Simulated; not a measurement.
# LaGaO3 (R-3c): the dielectric response by several routes, part 2 of 2

Aim: the electronic dielectric constant of LaGaO3 (R-3c) by perturbation theory, a sum over states and the RPA step of G0W0.

Linear response on LDA, plane waves, PAW. Known limits of the many-body steps: not at the basis limit; f levels unsure; no spin-orbit coupling.

So far. Step 2 (Response to a homogeneous field): One over ε∞ averages 0.19, somewhat under the quarter of exact exchange in PBE0. Step 3 (Independent-particle spectrum): The sum gives ε∞ = 5.38 and 5.18 without local fields.

## (3) Independent-particle spectrum (continued)

Level of this step: independent-particle optics on LDA, plane waves, PAW.

Independent particles, no local fields, Gaussian width 0.2 eV. The ε₁ by photon energy:

| photon energy (eV) | xx=yy | zz |
| --- | --- | --- |
| 0 | 5.30 | 5.10 |
| 2 | 5.66 | 5.44 |
| 4 | 8.09 | 7.66 |
| 6 | 6.19 | 6.46 |
| 8 | 1.34 | 1.60 |
| 10 | 0.265 | 0.630 |
| 12 | -0.205 | 0.0281 |
| 14 | 1.40 | 1.44 |
| 16 | 0.817 | 0.975 |
| 18 | 1.44 | 1.64 |
| 20 | 1.21 | 0.950 |
| 22 | -1.60 | -2.04 |
| 24 | -0.379 | -0.368 |

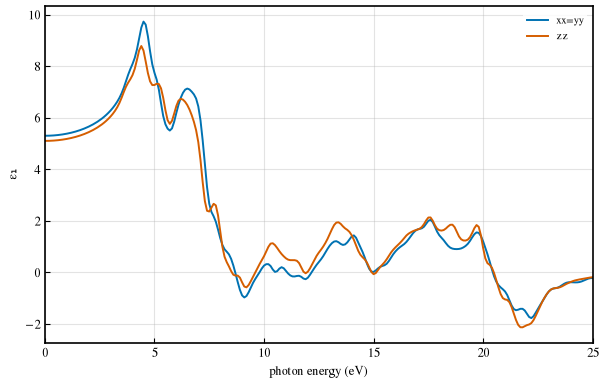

ε₁ against photon energy.

## (4) RPA screening from the G0W0 run

G0W0 replaces the xc potential by the self-energy, built once from these orbitals. Only a window of levels is corrected, while the sums run over the empty bands that the input names.

This step: G0W0 on LDA, plane waves, PAW.

Input file input.yaml:

```yaml
crystal:
  lattice:
    - [2.77145, 1.6000974035, 4.4776]
    - [-2.77145, 1.6000974035, 4.4776]
    - [0.0, -3.2001948071, 4.4776]
  atoms:
    - { symbol: La, position: [0.25, 0.25, 0.25] }
    - { symbol: La, position: [0.75, 0.75, 0.75] }
    - { symbol: Ga, position: [0.0, 0.0, 0.0] }
    - { symbol: Ga, position: [0.5, 0.5, 0.5] }
    - { symbol: O, position: [0.8048, 0.6952, 0.25] }
    - { symbol: O, position: [0.25, 0.8048, 0.6952] }
    - { symbol: O, position: [0.6952, 0.25, 0.8048] }
    - { symbol: O, position: [0.1952, 0.3048, 0.75] }
    - { symbol: O, position: [0.75, 0.1952, 0.3048] }
    - { symbol: O, position: [0.3048, 0.75, 0.1952] }
kpoints:
  mp_grid: { grid: [4, 4, 4] }
hamiltonian:
  xc: lda
scf:
  occupations: { method: fixed }
gw:
  n_empty_bands: 653
  ecut_chi: 180.0
  qp_bands: [v3, c3]
  qp_kpoints: band_edges
  screening: { model: contour_deformation }
```

Run with:

```console
$ dft run input.yaml --threads 3 --pin off --max-ram 92160MiB --backend cuda --events-out ev --progress --plain --runs-dir out --devices 1 --max-vram 13GiB
```

Numbers of over 12 decimals in the logs are rounded to 6 here.

Output:

```text
GPUs: using 1 of 1 available (devices: 1).
[...]
GPU FFT provider: cuFFT
GPU libraries: cuBLAS 13.8.2, cuFFT 12.4.0, cuSOLVER 12.3.4
Crystal: 10 atoms, lattice volume = 119.138 Å³
Basis set: ecut = 420 eV, 2319 PW (Γ)
Bands: 52, of which v1, the nominal top of the filled ones, is band 42 counted from 1 (41 counted from 0)
Symmetry: 12 space group operations
[...]
k-points: 13 of 64
[...]
12    41     10.2059   -25.9879     4.2974   -21.0588  0.7556     9.5692     9.5742  root
    12    42     10.2059   -25.9879     4.2974   -21.0588  0.7556     9.5692     9.5742  root
    12    43     15.2007   -19.6078   -10.0843   -33.3989  0.7196    19.5550    18.9076  root ?
    12    44     15.2007   -19.6078   -10.0843   -33.3989  0.7196    19.5550    18.9076  root ?
    12    45     15.2174   -19.0624    -9.8173   -32.4681  0.7225    19.4197    18.8058  root ?
[key lines of the parts left out:]
SCF converged after 7 iterations
Free energy (F): -22910.586073 eV
Fermi energy:    10.735193 eV
```

The job ended after 92 s (1 × NVIDIA H100 80GB HBM3 (shared by 6 runs) with 3 threads of AMD EPYC 7R13 (Zen 3), shared host; peak memory 2.4 GiB; 2.5 min of CPU time).

Numbers from this step:

| Item | Value |
| --- | --- |
| bands summed | 695 |
| RPA ε∞ on this mesh (eigenvalues) | 4.889, 5.078, 5.078 |
| plane waves in the screening matrix | 645 |
| G0W0 gap on the mesh | 5.206 eV |
| k of the valence top | 0, -0.5, -0.5 |
| k of the conduction bottom | 0, 0, 0 |
| starting gap on the mesh | 3.499 eV |
| least direct G0W0 gap on the computed points | 5.327 eV |

The gap on the mesh goes from 3.50 eV to 5.21 eV, a correction of +1.71 eV. Between the two edge states, bare exchange in place of the xc potential would open the gap by 10.06 eV, and correlation takes back 8.35 eV.

Mean over the mesh in bins of 0.25 1/Å. Table of static inverse dielectric function, diagonal by length of q+G:

| length of q+G (Å⁻¹) | static inverse dielectric function, diagonal |
| --- | --- |
| 0.35 | 0.223 |
| 0.74 | 0.286 |
| 0.97 | 0.337 |
| 1.50 | 0.461 |
| 1.76 | 0.522 |
| 2.27 | 0.629 |
| 2.51 | 0.675 |
| 2.99 | 0.751 |
| 3.25 | 0.783 |
| 3.75 | 0.834 |
| 4.01 | 0.855 |
| 4.51 | 0.888 |
| 4.75 | 0.903 |
| 5.25 | 0.928 |
| 5.50 | 0.940 |
| 6.00 | 0.958 |
| 6.25 | 0.965 |
| 6.75 | 0.976 |

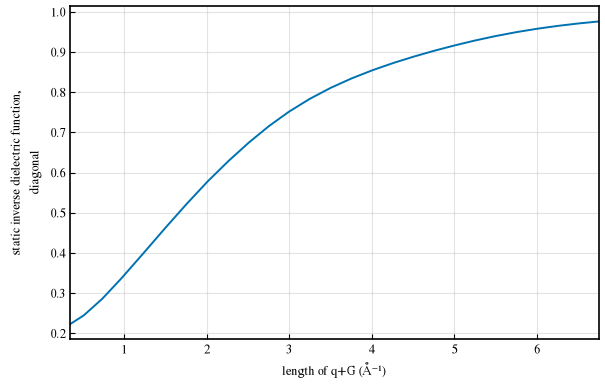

Static inverse dielectric function, diagonal against length of q+G.

## (5) The values together

Times are wall times on 1 × NVIDIA H100 80GB HBM3 (shared by 6 runs) with 3 threads of AMD EPYC 7R13 (Zen 3), shared host, good to a factor of about two.

```csv
method,mesh,"ε∞, low",middle,high,mean,time
perturbation theory (local fields and xc kernel),6×6×6,5.02,5.21,5.21,5.15,47 s
sum over states (no local fields),6×6×6,5.18,5.38,5.38,5.31,76 s
"RPA with local fields, on the GW mesh",4×4×4,4.89,5.08,5.08,5.01,92 s
```

## (6) Outcome

| Property | Result |
| --- | --- |
| perturbation theory (local fields and xc kernel) | 5.02, 5.21, 5.21 |
| sum over states (no local fields) | 5.18, 5.38, 5.38 |
| RPA with local fields, on the GW mesh | 4.89, 5.08, 5.08 |

In words: Mean Born effective charge: La1 4.32, Ga3 3.35, O5 -2.55 e. Distinct peaks of the ε₂ (xx=yy) stand at 5.3, 7.3, 14.5 and 20.3 eV; the one at 7.3 eV is strongest. Distinct peaks of the loss function (xx=yy) stand at 12.4 and 15.7 eV; the one at 15.7 eV is strongest. The sum without local fields gives 5.31 in the mean against 5.15 by perturbation theory; local fields lower ε∞ and the xc kernel gives part of it back, though the sum also carries the error of its own mesh. The RPA values on the 4×4×4 mesh average 0.97 times those of perturbation theory (means 5.01 and 5.15). Without the xc kernel RPA should lie a little lower, and the mean does, by little. LDA usually puts the gap too low, which tends to raise ε∞. Ions are clamped, so the lattice part of the static constant is not in these numbers.

[Paths, hosts, dates, memory and timing lines, banners, echoed tables and standing remarks are left out of the program output.]

[Logs are printed without paths, hosts, clocks, repeated set-up lines and the standing remarks that a program may print on its own settings, such as how far it seeks lower states.]

[Runs of the session that timed out or met a known fault of the program may be left out.]

[Cells called generated may have been cut or substituted from an entry of the Crystallography Open Database or the Materials Project.]

[Hosts, paths, dates, database ids (printed as entryN), source tags and the programs' standing remarks are cut or masked in the printed files.]
